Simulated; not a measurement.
# Co_B in BP (F-43m), charge 0, part 2 of 2

Wanted: the geometry of Co_B at charge 0 in BP (F-43m), and the states that it brings. We take a cell of 54 host atoms with 1 B taken out and 1 Co put in.

Plane-wave PAW DFT, r2SCAN; relaxation and single points of a defect supercell.

So far: The starting structure; Geometry, r2SCAN.

### 2. Geometry, r2SCAN (continued)

Level of this step: plane-wave PAW DFT, r2SCAN; relaxation of all atoms of a defect supercell; PAW set soft_1.

Relaxation path:

| step | energy less that of the first step (eV) | largest force component (eV/Å) |
| --- | --- | --- |
| 1 | 0.0000 | 3.9532 |
| 2 | -1.9268 | 1.2799 |
| 3 | -2.3247 | 0.0766 |
| 4 | -2.3262 | 0.1550 |
| 5 | -2.3312 | 0.0786 |
| 6 | -2.3329 | 0.0308 |
| 7 | -2.3331 | 0.0069 |
| 8 | -2.3331 | 0.0024 |
| 9 | -2.3332 | 0.0021 |
| 10 | -2.3332 | 0.0024 |
| 11 | -2.3332 | 0.0018 |

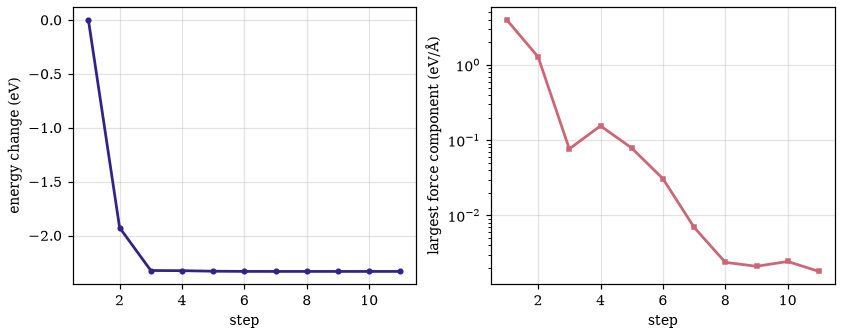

Energy and largest force along the relaxation.

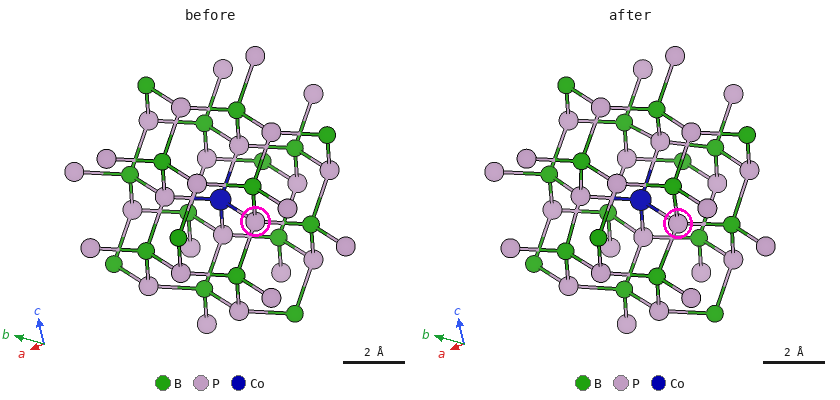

Before and after: the atoms that start within 5 Å of the centre. P22, which moves most, is ringed if it is among them.

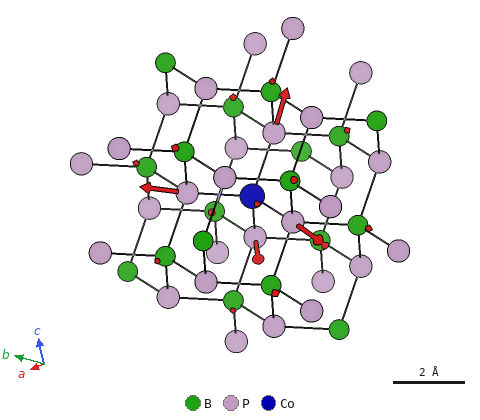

Displacements in the relaxation from the typed sites near the centre, exaggerated, the mean shift taken out; the longest in the cell stands for 0.16 Å.

The atoms that moved most (Å, from the sites as typed, ahead of the random displacement, the mean shift of all atoms taken out):

| atom | dx | dy | dz | length |
| --- | --- | --- | --- | --- |
| P22 | -0.096 | -0.096 | -0.088 | 0.162 |
| P40 | -0.082 | 0.094 | 0.080 | 0.148 |
| P28 | 0.094 | -0.082 | 0.080 | 0.148 |
| P24 | 0.086 | 0.086 | -0.076 | 0.143 |
| B45 | -0.024 | -0.024 | -0.008 | 0.034 |
| B35 | 0.023 | -0.020 | 0.007 | 0.032 |
| B5 | -0.020 | 0.023 | 0.007 | 0.032 |
| B41 | -0.020 | -0.001 | -0.020 | 0.028 |

The largest force component ends at 0.0018 eV/Å, within the tolerance of 0.02 eV/Å. The energy fell by 2.33 eV, counted from the randomly displaced start.

Neighbours of Co47 at the end:

| atom | distance (Å) |
| --- | --- |
| P22 | 2.105 |
| P40 | 2.116 |
| P28 | 2.116 |
| P24 | 2.121 |
| B45 | 3.219 |
| B29 | 3.220 |
| B41 | 3.220 |
| B51 | 3.223 |
| B9 | 3.223 |
| B37 | 3.238 |
| B25 | 3.238 |
| B5 | 3.239 |
| B35 | 3.239 |
| B11 | 3.249 |
| B53 | 3.249 |
| B43 | 3.256 |

### 3. Levels and charges at this geometry

This run also reports how far each state near the gap is spread, and the spin density at the nuclei.

File q0_M4.point/input.yaml:

```yaml
crystal:
  checkpoint: "../q0_M4.relax.run"
  host: checkpoint
basis:
  ecutwfc: 500
  xc_grid: 2
hamiltonian:
  xc: r2scan
  pseudopotentials: { kind: paw, paw: { folder: soft_1 } }
kpoints:
  mp_grid: { grid: [2, 2, 2], shift: [0.5, 0.5, 0.5] }
magnetization:
  spin_polarized: true
  initial_magnetization: 4
  spin_locking: { lock_magnetization: hard }
scf:
  occupations: { method: fixed }
  max_iter: 80
output:
  forces: true
  eigenvalues: true
  charged_corrections:
    epsilon: 9.31
    static_epsilon: 9.42
    defect_position: [0.666667, 0.333333, 0.666667]
  eigenstates: { localisation: true }
  populations: true
  efg: {}
  band_densities: [{ bands: [v1, v1] }, { bands: [c1, c1] }]
  write_density: true
  write_potential: true
  volumetric_format: npy
checkpoint:
  read: "../q0_M4.relax.run"
  write: "../q0_M4.point.run"
  compress: false
  write_wavefunctions: false
  write_every: 100000
```

Launch:

```bash
dft run input.yaml --threads 4 --pin off --max-ram 7536MiB --backend cpu --events-out ev --progress --plain --runs-dir out
```

Numbers of over 12 decimals in the logs are rounded to 6 here.

Output:

```text
[...]
crystal.checkpoint: the structure is that of <dir>, a `relax` run, at its step 11: its result, under r2scan at a charge of 0 e; 54 atoms read, 1 with a starting moment; crystal.structure_sha256 for this input is
[...]
Crystal: 54 atoms, lattice volume = 630.129 Å³
Basis set: ecut = 500 eV, 16049 PW (Γ), exchange–correlation on 144×144×144 points (8 copies of the dense FFT grid, shifted against one another)
Bands: 171, of which v1, the nominal top of the filled ones, is band 115 counted from 1 (114 counted from 0)
Symmetry: 1 space group operations
[...]
k-points: 4 of 8 (time reversal used)
[...]
Stability of the state it starts from, as read at its close in the collinear treatment: not read, because the mixer in use, unlike msr1, does not test its closes by its own steps (another_mixer); its run was given moments
Starting moments: Σ|m| = 4 μB on 1 of 54 sites; this step starts from the density that it was given
[...]
SCF iter   1: F=—  HF=-29721.703383 eV  |F-HF|=—  |Δ(HF+E_count)|=         —  Δρ=2.85e-6 (↑1.55e-6 ↓2.85e-6)  dr2=4.66e-8  dr2_τ=2.07e-10  dr2_m=4.32e-9  M=4.000 μB ∫|m|=4.039 μB  β_m=1.20  ethr=7.25e-11  ⟨swp⟩=3.5  Hψ=3249  notcnv=0
[...]
SCF iter   2: F=-29721.703383 eV  HF=-29721.703383 eV  |F-HF|=4.93e-9  |Δ(HF+E_count)|=   3.74e-8  Δρ=3.51e-6 (↑1.36e-6 ↓3.51e-6)  dr2=8.18e-8  dr2_τ=2.58e-10  dr2_m=1.15e-8  M=4.000 μB ∫|m|=4.039 μB  ethr=2.03e-11  ⟨swp⟩=9.5  Hψ=6906  notcnv=0
SCF 1 converged in 2 iterations: F = -29721.703383 eV  dr2 = 8.18e-8
[...]
this state was not tested for a lower state beside it, because the mixer in use, unlike msr1, does not test its closes by its own steps (another_mixer; see scf.mixing.algorithm and scf.lower_state_search)
SCF converged after 2 iterations
Magnetization: 4.0000 μB (117.0000 up, 113.0000 down)
Absolute magnetization: 4.0404 μB (∫|ρ↑−ρ↓|, with the PAW one-centre terms)
[...]
Per-site moments (μB) at R_I (Å): [(0.0057265, 0.808984), (0.024157, 0.800829), (0.00501447, 0.808804), [... 51 left out ...]
Free energy (F): -29721.703383 eV
[...]
Internal energy: -29721.703383 eV  (E = F + TS)
E sigma→0 (E₀):  -29721.703383 eV
Fermi energy:    9.575935 (↑ 10.140287, ↓ 8.947869) eV
[...]
--- Forces (eV/Å), atoms counted from 1 ---
  atom   1  B      0.00089596    -0.00063726     0.00010928
  atom   2  P     -0.00024553    -0.00021140    -0.00064952
  [... 6 atoms left out ...]
  atom   9  B      0.00077321    -0.00006650     0.00010205
  [... 12 atoms left out ...]
  atom  22  P     -0.00114649    -0.00047209    -0.00099489
  [... 1 atom left out ...]
  atom  24  P      0.00051065     0.00149091    -0.00183563
  [... 3 atoms left out ...]
  atom  28  P      0.00014984    -0.00080813     0.00118854
  atom  29  B     -0.00003997    -0.00060870     0.00032748
  [... 10 atoms left out ...]
  atom  40  P     -0.00154893    -0.00016595     0.00080860
  atom  41  B      0.00063972    -0.00038921     0.00070060
  [... 3 atoms left out ...]
  atom  45  B      0.00035011    -0.00045854     0.00005193
  [... 1 atom left out ...]
  atom  47  Co     0.00050714    -0.00067360    -0.00008165
  [... 3 atoms left out ...]
  atom  51  B      0.00039856    -0.00015718     0.00020130
  [... 3 atoms left out ...]
  max |Σ_I F_I| component: 4.37e-3 eV/Å
--- PAW observables at the nuclei: V_zz in 10²¹ V/m², potentials from the cell's mean, atoms counted from 1 ---
  [... 16 lines on atoms farther from the defect left out ...]
  atom   9  B  V_zz =    -0.047364   η = 0.9676   by run symmetry: allowed
            electrostatic potential = -326.064795 V   contact ρ = 485.142700 e/Å³   contact ρ_s (e/Å³): all electrons +0.064274, valence +0.089146
  [... 24 lines on atoms farther from the defect left out ...]
  atom  22  P  V_zz =    -4.560717   η = 0.1398   by run symmetry: allowed
[...]
atom  24  P  V_zz =    -4.609273   η = 0.1238   by run symmetry: allowed
[...]
atom  28  P  V_zz =    -4.712013   η = 0.1206   by run symmetry: allowed
[...]
atom  29  B  V_zz =    +0.064318   η = 0.9224   by run symmetry: allowed
[...]
atom  40  P  V_zz =    -4.710233   η = 0.1198   by run symmetry: allowed
[...]
atom  41  B  V_zz =    +0.064370   η = 0.9462   by run symmetry: allowed
[...]
atom  45  B  V_zz =    -0.165992   η = 0.9662   by run symmetry: allowed
[...]
atom  47  Co V_zz =    -8.215314   η = 0.0462   by run symmetry: allowed
[...]
atom  51  B  V_zz =    -0.047864   η = 0.9260   by run symmetry: allowed
[...]
--- Band table (eV; the first three rows and the last of 8) ---
[...]
[... further k-points left out ...]
--- Löwdin populations: 54 sites ---
  site symbol       q [e]    m [muB]
     0      B      3.6312     0.0094
     1      P      4.2751     0.0442
  [... 6 atoms left out ...]
     8      B      3.6384     0.0444
  [... 12 atoms left out ...]
    21      P      4.6173     0.2494
  [... 1 atom left out ...]
    23      P      4.6236     0.2555
  [... 3 atoms left out ...]
    27      P      4.6249     0.2484
    28      B      3.6433     0.0387
  [... 10 atoms left out ...]
    39      P      4.6248     0.2484
    40      B      3.6434     0.0385
  [... 3 atoms left out ...]
    44      B      3.6498     0.0261
  [... 1 atom left out ...]
    46     Co     16.2539     1.9276
  [... 3 atoms left out ...]
    50      B      3.6383     0.0446
  [... 3 atoms left out ...]
  spilling = 0.008745 (of n_electrons = 230.000000)
--- Band densities, each state counted as filled ---
  window                                       electrons  max residual (eV)  cut levels
  bands: [v1, v1]                    1.000000 + 1.000000             2.7e-4           0
  bands: [c1, c1]                    1.000000 + 1.000000             2.9e-4           0
```

Run time: 68 s. Hardware: 4 threads of Arm Neoverse V1, shared host; peak memory 3.1 GiB.

From eigenstates.tsv, first k-point; energies on the run's zero. The participation number counts the atoms that a state is spread over, of 54; bands count from 0.

| spin | band | energy (eV) | occupation | participation | largest share on | share |
| --- | --- | --- | --- | --- | --- | --- |
| down | 107 | 8.105 | 1.00 | 25.2 | Co47 | 0.16 |
| down | 108 | 8.227 | 1.00 | 37.5 | Co47 | 0.10 |
| down | 109 | 8.308 | 1.00 | 42.7 | Co47 | 0.08 |
| down | 110 | 8.500 | 1.00 | 2.9 | Co47 | 0.58 |
| down | 111 | 8.874 | 1.00 | 1.9 | Co47 | 0.71 |
| down | 112 | 8.948 | 1.00 | 44.6 | Co47 | 0.06 |
| down | 113 | 9.030 | 0.00 | 42.9 | Co47 | 0.07 |
| down | 114 | 10.611 | 0.00 | 5.4 | Co47 | 0.40 |
| down | 115 | 11.108 | 0.00 | 6.6 | Co47 | 0.34 |
| down | 116 | 11.229 | 0.00 | 6.5 | Co47 | 0.36 |
| down | 117 | 11.375 | 0.00 | 50.0 | Co47 | 0.05 |
| up | 111 | 8.151 | 1.00 | 43.9 | P48 | 0.04 |
| up | 112 | 8.784 | 1.00 | 42.4 | Co47 | 0.05 |
| up | 113 | 8.798 | 1.00 | 42.0 | Co47 | 0.05 |
| up | 114 | 9.497 | 1.00 | 8.8 | Co47 | 0.25 |
| up | 115 | 10.112 | 1.00 | 10.9 | Co47 | 0.21 |
| up | 116 | 10.140 | 1.00 | 10.8 | Co47 | 0.21 |
| up | 117 | 11.309 | 0.00 | 51.9 | P18 | 0.03 |
| up | 118 | 11.318 | 0.00 | 51.5 | P14 | 0.03 |
| up | 119 | 11.328 | 0.00 | 51.0 | P2 | 0.03 |
| up | 120 | 11.590 | 0.00 | 47.2 | P30 | 0.03 |
| up | 121 | 11.601 | 0.00 | 47.1 | B23 | 0.03 |

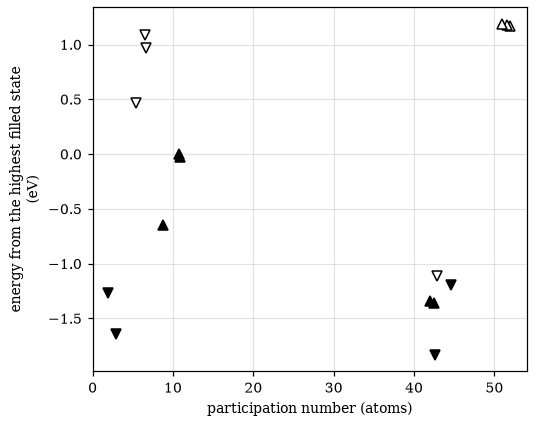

States next to the filling edge at the first k-point: energy against spread. Filled marks are occupied, open marks empty; triangles up and down are the spins.

Under r2SCAN at the first k-point of a 2×2×2 shifted mesh, the highest filled state is spin up, spread over 11 of 54 atoms, and the lowest empty one, 1.11 eV below it, is spin down, spread over 43 of 54 atoms.

Valence electrons by atom (Löwdin), nearest atoms first, with the excess over far atoms of the same element, which can also hold differences between inequivalent host sites (the log counts sites from 0):

| atom | distance from the centre (Å) | electrons | excess |
| --- | --- | --- | --- |
| Co47 | 0.02 | 16.254 | - |
| P40 | 2.11 | 4.625 | 0.338 |
| P28 | 2.11 | 4.625 | 0.338 |
| P24 | 2.11 | 4.624 | 0.337 |
| P22 | 2.12 | 4.617 | 0.331 |
| B9 | 3.22 | 3.638 | 0.007 |
| B51 | 3.22 | 3.638 | 0.007 |
| B29 | 3.23 | 3.643 | 0.012 |

The largest moments in the atoms' spheres: Co47 1.82, P24 0.07, P40 0.07, P28 0.07, P22 0.07, B51 0.03 μB.

Isotropic hyperfine couplings from the contact spin densities (Fermi contact term with core polarisation, no dipolar part), the largest:

| atom | isotope | distance from the centre (Å) | contact spin density (e/Å³) | A (MHz) |
| --- | --- | --- | --- | --- |
| P24 | 31P | 2.11 | 0.580 | 38.9 |
| P28 | 31P | 2.11 | 0.517 | 34.7 |
| P40 | 31P | 2.11 | 0.516 | 34.6 |
| P22 | 31P | 2.12 | 0.475 | 31.9 |
| P4 | 31P | 4.94 | 0.442 | 29.7 |
| P34 | 31P | 4.94 | 0.442 | 29.6 |
| P20 | 31P | 4.94 | 0.424 | 28.4 |
| P32 | 31P | 4.94 | 0.416 | 27.9 |
| P2 | 31P | 4.94 | 0.416 | 27.9 |
| P16 | 31P | 4.94 | 0.395 | 26.5 |

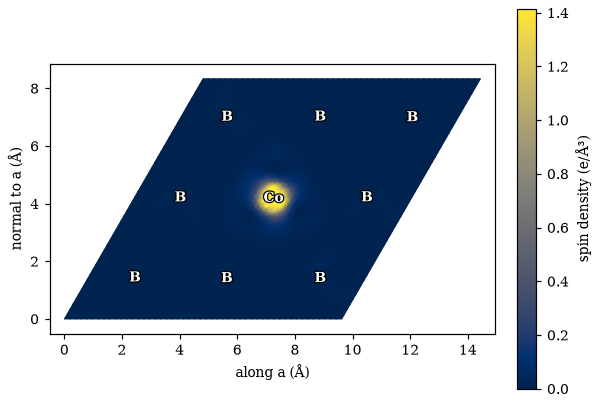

Spin density in the ac plane at fractional y = 0.333, through the centre, with atoms of B and Co within 0.45 Å of it.

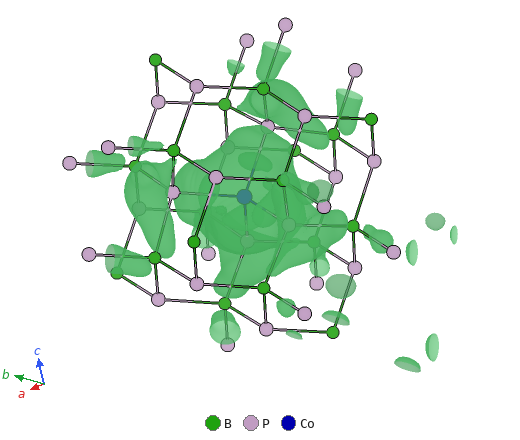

Surface of spin density = 0.018 e/Å³, which holds about 70 % of the integral of its size. Atoms within 5.5 Å of the centre are drawn.

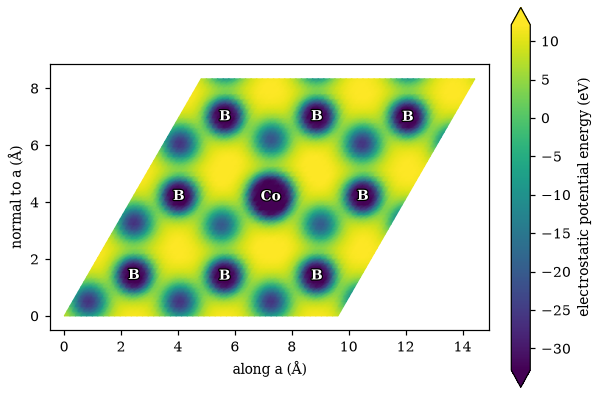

Electrostatic potential energy in the ac plane at fractional y = 0.333, through the centre, with atoms of B and Co within 0.45 Å of it. With pseudopotentials it is smooth inside the atoms' cores, unlike the true potential.

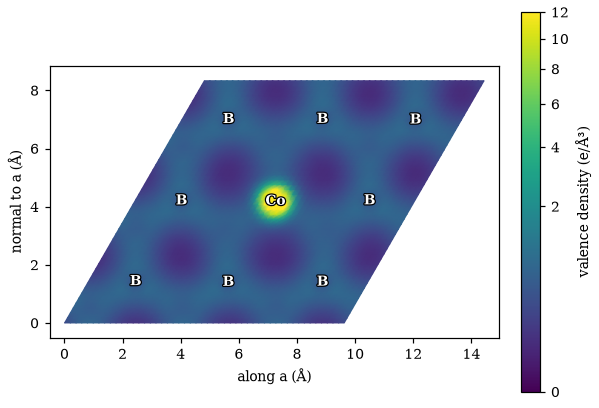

Valence density in the ac plane at fractional y = 0.333, through the centre, with atoms of B and Co within 0.45 Å of it. It is the smooth field of the valence electrons, not physical close to the nuclei. The colour scale is stretched toward low values.

From the caveats of place-levels on the r2SCAN run of this state at a 2×2×2 shifted mesh, each cut to its opening words:

- charge 0 (4 μB): its alignment with the host at atomic sites is doubtful: the mean over the far sites moves by +0.0810 eV from their farther parts to their nearer, more than [...]
- charge 0 (4 μB): its moments are held at its close (magnetization.spin_locking), by a field of 0.555 eV a Bohr magneton, and its energy and levels are of the state that this [...]
- charge 0 (4 μB): flagged: stability check not made

### 4. Outcome

* charge: 0
* total moment: 4.00 μB, locked in the input
* energy over the lowest state of this charge, uncorrected: 1.17 eV
* energy gained in the first finished relaxation of this state as set up: 2.33 eV, from the randomly displaced start
* largest displacement from the ideal sites: 0.16 Å
* neighbours of Co47: P 2.10, P 2.12, P 2.12, P 2.12, B 3.22, B 3.22, B 3.22, B 3.22, B 3.22, B 3.24, B 3.24, B 3.24, B 3.24, B 3.25 Å
* move of Co47 off its site: 0.02 Å
* highest filled state at the first k-point: spin up, spread over 11 of 54 atoms
* lowest empty state at the first k-point: 1.11 eV below it, spin down, spread over 43 of 54 atoms
* largest moment in an atom's sphere: 1.82 μB on Co47
* largest contact hyperfine coupling: 39 MHz (31P, P24)

What this shows: At charge 0 the cell relaxes by 2.33 eV from its start (a figure that depends in part on that start) in its first finished relaxation; after the last one (r2SCAN) atoms stand up to 0.16 Å from the ideal sites; at the first k-point the highest filled state is spread over 11 of 54 atoms and the lowest empty one lies 1.11 eV below it. place-levels (r2SCAN) holds charge 0 at 0 μB (lowest), 2 μB (0.00 eV over the lowest) and 4 μB (1.17 eV over the lowest), and puts (+1/0) at 0.34 eV and (0/−1) at 0.98 eV above the valence top, with a gap of 1.41 eV. Another run of this charge, with another spin or start, lies 1.17 eV lower under r2SCAN at a 2×2×2 shifted mesh, so this is not the ground state. The energy fell by 2.333 eV from the randomly displaced start; against the sites as typed, P22 ends farthest off, by 0.16 Å, once the mean shift is taken out. Keep in mind: r2SCAN makes the gap too small and tends to spread out bound carriers.

[Logs are printed without paths, hosts, clocks, repeated set-up lines and the standing remarks that a program may print on its own settings, such as how far it seeks lower states.]

[Hosts, paths, dates, database ids (printed as entryN), source tags and the programs' standing remarks are cut or masked in the printed files.]

[A defect's name tells the site on which it was built; relaxed atoms can leave that site.]

[For some hosts the program warned that the k-mesh of the response run may be too coarse for force constants and the static dielectric constant; such warnings are not shown here.]
